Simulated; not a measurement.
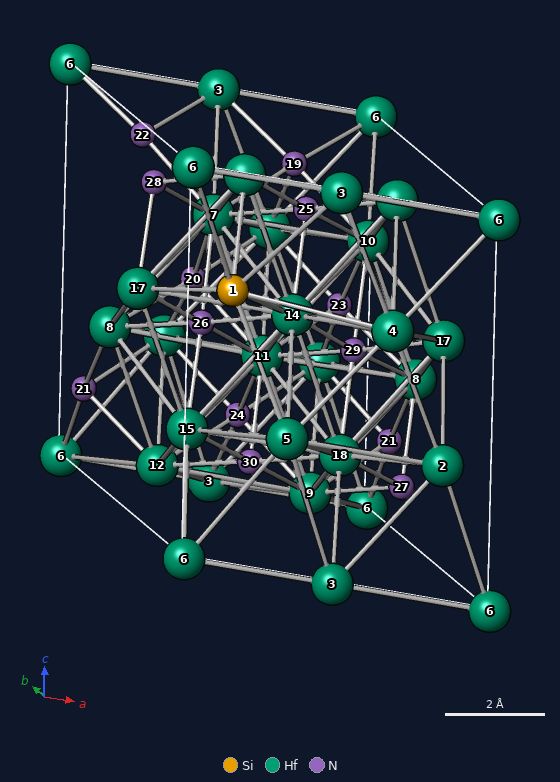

The input geometry (ball-and-stick view of the cell of the calculation, seen slightly off an axis; atoms are numbered from 1 in the order of the input). An atom can appear more than once, as a periodic image.

## Run report: Hf17SiN12, single-point calculation (part 1 of 2)

The run: single-point calculation of Hf17SiN12 (defect cell, 30 atoms in the cell). Method and program: DFT PBE, scalar-relativistic, plane waves, PAW, spin-polarised.

The structure derives from a Materials Project entry. Figures and captions count atoms from 1; the log counts them from 0 in places.

Log:
```
Warning: checkpoint.read: spin seed differs: saved 98825b0ea1c1…, current 1690f80080ce…; the loaded state replaces the seed-built initial guess (but the starting_ns of a DFT+U solve that opens without the state's occupation matrices), so the run may converge into the producing seed's basin, or, where the symmetry group that follows from this deck's starting moments and starting_ns does not hold the saved magnetisation, lose that magnetisation at its first build. Where atoms have moved since the state was saved, this difference can also decide whether moments are moved with them. A self-consistent run of this deck without the state starts from its starting moments and, under a DFT+U term, its starting_ns
scf.n_extra_bands = 12 over 253 filled bands (N_el = 506.0): the run solves 265 bands
Engine: dft, aarch64-unknown-linux-gnu
Pseudopotentials: kind: paw
Pseudopotential: Si, paw, valence charge 4, recommended cutoff 420 eV (normal), Si.paw
Pseudopotential: Hf, paw, valence charge 26, recommended cutoff 420 eV (normal), Hf.paw
Pseudopotential: N, paw, valence charge 5, recommended cutoff 420 eV (normal), N.paw
Functional definition: PBE
  parameter kappa = 0.804
  parameter beta = 0.06672455060314922
  exchange = pbe_x(kappa = kappa, mu = beta*pi^2/3)
  correlation = pbe_c(beta = beta)
Crystal: 30 atoms, lattice volume = 420.665 Å³
Basis set: ecut = 420 eV, 8217 PW (Γ), exchange–correlation on 90×120×120 points (8 copies of the dense FFT grid, shifted against one another)
Bands: 265, of which v1, the nominal top of the filled ones, is band 253 counted from 1 (252 counted from 0)
Symmetry: 1 space group operations
Space group: P1 (ITA 1), of the structure as read, at distance tolerance 7.5e-5 Å
k-points: 8
Non-local potential: Si, projectors of the file, l = 0: 2, l = 1: 2, l = 2: 2
Non-local potential: Hf, projectors of the file, l = 0: 3, l = 1: 2, l = 2: 2, l = 3: 3
Non-local potential: N, projectors of the file, l = 0: 2, l = 1: 2, l = 2: 1
PAW form: soft (Blöchl's): semilocal exchange-correlation on the pseudo side does not see the compensation charge
PAW one-centre angular grid: Si, 110 points (default); XC on 64 Gauss nodes
PAW one-centre angular grid: Hf, 590 points (default); XC on 64 Gauss nodes
PAW one-centre angular grid: N, 110 points (default); XC on 64 Gauss nodes
Initial density: read from a saved state, or passed on in memory by an earlier SCF of this step, an earlier step, the calling program or the single point that the run made first
Stability of the state it starts from, as read at its close in the collinear treatment: not read negative (Ritz values of 1 − χ₀K, real part plus size of imaginary part, from 0.96 to 1.3, by its mixing steps under no symmetry); its run was given moments
Initial wavefunctions: pseudopotential atomic-orbital guess
Functional: x = pbe(κ = 0.804, μ = 0.2195149727645171), c = pbe(β = 0.06672455060314922)
iter 1 solved again at ethr=9.42e-8 eV; its pass at ethr=3.10e-3 eV (dr2=4.77e-4 eV) is discarded
SCF iter   1: F=—  HF=-272545.144076 eV  |F-HF|=—  |Δ(HF+E_count)|=         —  Δρ=8.69e-7 (↑8.57e-7 ↓8.69e-7)  dr2=3.61e-8  dr2_m=5.59e-12  M=0.000 μB ∫|m|=0.000 μB  β_m=0.30  ethr=9.42e-8  ⟨swp⟩=3.8  Hψ=27512  notcnv=0
eigensolver tolerance schedule: the retry pair's looser diagonalisation over-reported the residual by 13199.02 of it (diagonalisation noise at 0.67 of the residual, at the tolerance the schedule requests for it); recorded, not acted on — ethr = c·dr2/N_el stays at c = 1.0e-1
preconditioner: auto → Kerker (q_TF=auto, 2.814 Å⁻¹)  [metal: Δε(μ)=0.018 eV  Ē_g=15.418 eV  σ=0.050 eV  W_gap=0.20  n_scr=158 (ndim 8)  ℏωp=39.3 eV  f_vac=0.000  D(μ)=10.11/eV (n_scr^D=68)]
spin=Collinear: Kerker preconditioning applied to the charge; magnetization (m = ρ↑ − ρ↓) channel mixes plain (no charge-response kernel on spin).
SCF iter   2: F=—  HF=-272545.144075 eV  |F-HF|=—  |Δ(HF+E_count)|=   7.47e-7  Δρ=5.85e-7 (↑5.75e-7 ↓5.85e-7)  dr2=1.89e-8  dr2_m=4.45e-12  M=0.000 μB ∫|m|=0.000 μB  β_m=0.39  ethr=7.14e-12  ⟨swp⟩=12.4  Hψ=27650  notcnv=0
SCF iter   3: F=-272545.144075 eV  HF=-272545.144075 eV  |F-HF|=7.63e-9  |Δ(HF+E_count)|=   1.69e-9  Δρ=3.91e-7 (↑3.85e-7 ↓3.91e-7)  dr2=9.92e-9  dr2_m=3.30e-12  M=0.000 μB ∫|m|=0.000 μB  ethr=3.73e-12  ⟨swp⟩=2.1  Hψ=10911  notcnv=0
SCF 1 converged in 3 iterations: F = -272545.144075 eV  dr2 = 9.92e-9
  greatest PAW one-centre occupation: 0.998 electrons in one spin orbital (limit 2), on the Hf atom at site 14 (counted from 0), in its partial waves of l = 0
NSCF: frozen V_eff on 8 k-points
SCF converged after 3 iterations
Stability not told: four more passes, on both sides of the state, did not bear out a value that the check read (what they give back stands 4.3e-2 off what the trial steps together say and has a step dependence of 7.7e-4, where 2.7e-2 is allowed for the two together; they point to 2.8e-1, and to 2.4e-1 with those two taken off, where more than the noise floor of 3.5e-5 is asked); the value that it reports is 2.7e-1: no lower mode is shown, and none is ruled out
Magnetization: 0.0000 μB (253.0000 up, 253.0000 down)
Absolute magnetization: 0.0000 μB (∫|ρ↑−ρ↓|, with the PAW one-centre terms)
Spin contamination: 0.0000 ħ² per cell (⟨S²⟩ above its minimum at these occupations)
Per-site moments (μB) at R_I (Å): [(-5.568668278611929e-7, 1.0962591946032685), (1.2629286514439423e-6, 0.9072715873064557), (4.830022027051101e-7, 0.9011767640372237), (1.48596556672232e-7, 0.9223007200553311), (1.1362146988932333e-6, 0.9012956037965172), (2.924405248117778e-7, 0.9059759406209449), (2.480314836786111e-8, 0.9139024835689408), (1.6932969269240922e-7, 0.9307658593670614), (6.95654711885455e-8, 0.9369658391583241), (-3.205675211590772e-8, 0.9234806622887215), (2.5603845803345285e-7, 0.917944435678405), (1.9761090391360955e-7, 0.9147749045638389), (1.6167520829087832e-7, 0.90089325050688), (1.1082246948609321e-7, 0.9028805028217857), (3.194405265841744e-7, 0.9058317772666391), (2.0980676106524255e-7, 0.9052802007366952), (3.2000825892559366e-7, 0.901259702525367), (1.1737813469235977e-6, 0.9146220302985372), (3.277955981388414e-8, 0.9229813842452406), (-4.3131605841158015e-9, 0.9012956037965172), (-1.3454431297620016e-7, 0.91749068961151), (-1.2863368917186475e-8, 0.9011767640372237), (5.516695487648088e-8, 0.9072715873064557), (1.656582072683331e-7, 0.9301362266289075), (8.35042893965724e-9, 0.90089325050688), (2.1882648015392893e-8, 0.9028805028217857), (-5.117326046123129e-9, 0.9058317772666391), (2.482777684228414e-7, 0.9052802007366952), (-6.803426022473427e-8, 0.901259702525367), (2.1502773236943418e-7, 0.9139174716137879)]
Free energy (F): -272545.144075 eV
Harris-Foulkes:  -272545.144075 eV  (|F-HF|=7.63e-9)
Internal energy: -272545.131440 eV  (E = F + TS)
E sigma→0 (E₀):  -272545.137758 eV
Entropy (-TS):   -0.012635 eV (-0.421 meV/atom)
Fermi energy:    20.662495 eV
--- Per-component energies (eV) ---
  E_band       = 1610.673755
  E_kinetic    = 8816.536285
  E_local      = -89626.206980  (includes V_loc(G=0)·N_el)
  E_nonlocal   = -20577.661928
  E_hartree    = 42268.603447
  E_xc         = -5888.103605
  E_vxc        = -5505.803606  (∫ρ·V_xc dr)
  E_paw        = -119805.264802  (= ΣΔE_a)
  E_vpaw       = 23966.612982  (= ΣTr[D̂ρ^β])
  E_aug_tail   = 0.001123  (compensation charges beyond the density's cutoff)
  E_ewald      = -87733.034980
  E_smearing   = -0.012635  (= −TS)
  E_closure    = -0.000000  (closes the sum)
  Σ components = -272545.144075   (vs F -272545.144075, Δ=0.00e0)
--- Forces (eV/Å), atoms counted from 1 ---
  atom   1  Si     0.00743084     0.01623696     0.00206076
  atom   2  Hf     0.00219711    -0.01920256    -0.01554955
  atom   3  Hf    -0.00065302    -0.00101179    -0.01370233
  atom   4  Hf    -0.00996666    -0.01129096    -0.01055239
  atom   5  Hf     0.00004503     0.00042138     0.00251890
  atom   6  Hf     0.00085693    -0.00093012    -0.02920290
  atom   7  Hf    -0.00408646     0.00437682     0.00106643
  atom   8  Hf    -0.00452969     0.00208572     0.00338741
  atom   9  Hf    -0.00102337    -0.01055697    -0.00761005
  atom  10  Hf     0.00318847    -0.00059212     0.00417379
  atom  11  Hf     0.00748935    -0.00465880     0.02445573
  atom  12  Hf     0.01233657     0.00401254     0.00902855
  atom  13  Hf    -0.00385490    -0.00544650     0.01711716
  atom  14  Hf    -0.00962877    -0.00603940     0.02133371
  atom  15  Hf    -0.00134841    -0.00324818     0.02098596
  atom  16  Hf    -0.00216410    -0.00329941     0.00769454
  atom  17  Hf    -0.00411942    -0.00220594     0.01225012
  atom  18  Hf    -0.00208072    -0.00956316     0.00177694
  atom  19  N      0.00415368     0.00154095     0.00520765
  atom  20  N     -0.00271250    -0.00097319    -0.01163272
  atom  21  N      0.00570583    -0.00098875    -0.00005268
  atom  22  N     -0.00834301     0.00485692    -0.00908149
  atom  23  N      0.00538965     0.01433217    -0.01110476
  atom  24  N      0.00153494     0.01008921    -0.03822311
  atom  25  N      0.00093927     0.00330960     0.01810836
  atom  26  N     -0.00154720     0.00160578    -0.00711514
  atom  27  N      0.00455574     0.00230218     0.00550056
  atom  28  N      0.00476311    -0.00174496     0.00207371
  atom  29  N      0.00012313     0.01332060     0.00291343
  atom  30  N     -0.00465388     0.00326164    -0.00790328
  max |Σ_I F_I| component: 7.67e-5 eV/Å
--- Band table (eV; the first three rows and the last of 16) ---
  k-point 0 ↑: bands = ["-41.5912", "-41.4965", "-41.4566", "-41.4472", "-41.4352", "-41.2796", "-41.2746", "-41.2562", "-41.2526", "-41.2148", ... 55 levels left out ..., "-9.6158", "-9.5427", "-9.5277", "4.3783", "5.2721", "5.3441", "5.5237", "5.5339", "5.5448", "5.5581", "5.5883", "5.5933", "5.9637", "6.0183", "6.1145", "8.4655", "8.4669", "8.4675", "8.4708", "8.4731", "8.4762", "8.4796", "8.5536", "8.5562", "8.5653", "8.5680", "8.5694", "8.5735", "8.5765",
      "8.5937", "8.5955", "8.5992", "8.6014", "8.6053", "8.6067", "8.6100", "8.6107", "8.6138", "8.6170", "8.6199", "8.6215", "8.6233", "8.6244", "8.6308", "8.6337", "8.6356", "8.6376", "8.6414", "8.6458", "8.6493", "8.7523", "8.7548", "8.7657", "8.7691", "8.7740", "8.7771", "8.7784", "8.7815", "8.7841", "8.7850", "8.7852", "8.7889", "8.7896", "8.7913", "8.7937", "8.7948", "8.7981", "8.8001", "8.8036",
      "8.8065", "8.8105", "8.8132", "8.8176", "8.8199", "8.8212", "8.8226", "8.8233", "8.8277", "8.8324", "8.8344", "8.8393", "8.8430", "8.8457", "8.8489", "8.8502", "8.8520", "8.8538", "8.8572", "8.8593", "8.8613", "8.8646", "8.8695", "8.8727", "8.8747", "8.8796", "8.8835", "8.8846", "8.8869", "8.8882", "8.8924", "8.8977", "8.9003", "8.9020", "8.9040", "8.9060", "8.9135", "8.9653", "8.9707", "8.9724",
      "8.9759", "8.9841", "8.9868", "8.9880", "8.9929", "8.9962", "9.0019", "9.0047", "9.0079", "9.0101", "9.0129", "9.0165", "9.0173", "9.0218", "9.0249", "9.0298", "9.0333", "9.0401", "9.0487", "9.0489", "9.0533", "9.0582", "9.0656", "9.0741", "9.0797", "12.2962", "13.3562", "13.5622", "13.7126", "13.9430", "14.0098", "14.4009", "14.6328", "14.7323", "14.9670", "15.0351", "15.0707", "15.1381", "15.2216", "15.3134",
      "15.4011", "15.4366", "15.6958", "15.7220", "15.8282", "15.8673", "15.9769", "16.0567", "16.1415", "16.1945", "16.2133", "16.2462", "16.3153", "16.4050", "16.5199", "16.5573", "16.5905", "16.6466", "16.7575", "16.8568", "17.0060", "17.1633", "17.9030", "18.2431", "18.5492", "18.7429", "18.8122", "18.8908", "19.1894", "19.2359", "19.3852", "19.5775", "19.9944", "20.1450", "20.3182", "20.3453", "20.5421", "20.6044", "20.9114", "21.0142",
      "21.1175", "21.3824", "21.4051", "21.5449", "21.7186", "22.0022", "22.2483", "22.2739", "22.5124", "22.7893", "22.8370"]
```

The run behind this (30 atoms in its input, 3 SCF iterations) took 15 min of wall time on 4 threads of Arm Neoverse N1, with a peak memory of 3.7 GiB. The command was `dft run input.yaml --threads 4 --pin off --max-ram 10240MiB --backend cpu --events-out ev --progress --plain --runs-dir out`. The host was shared, and the program was a development build.
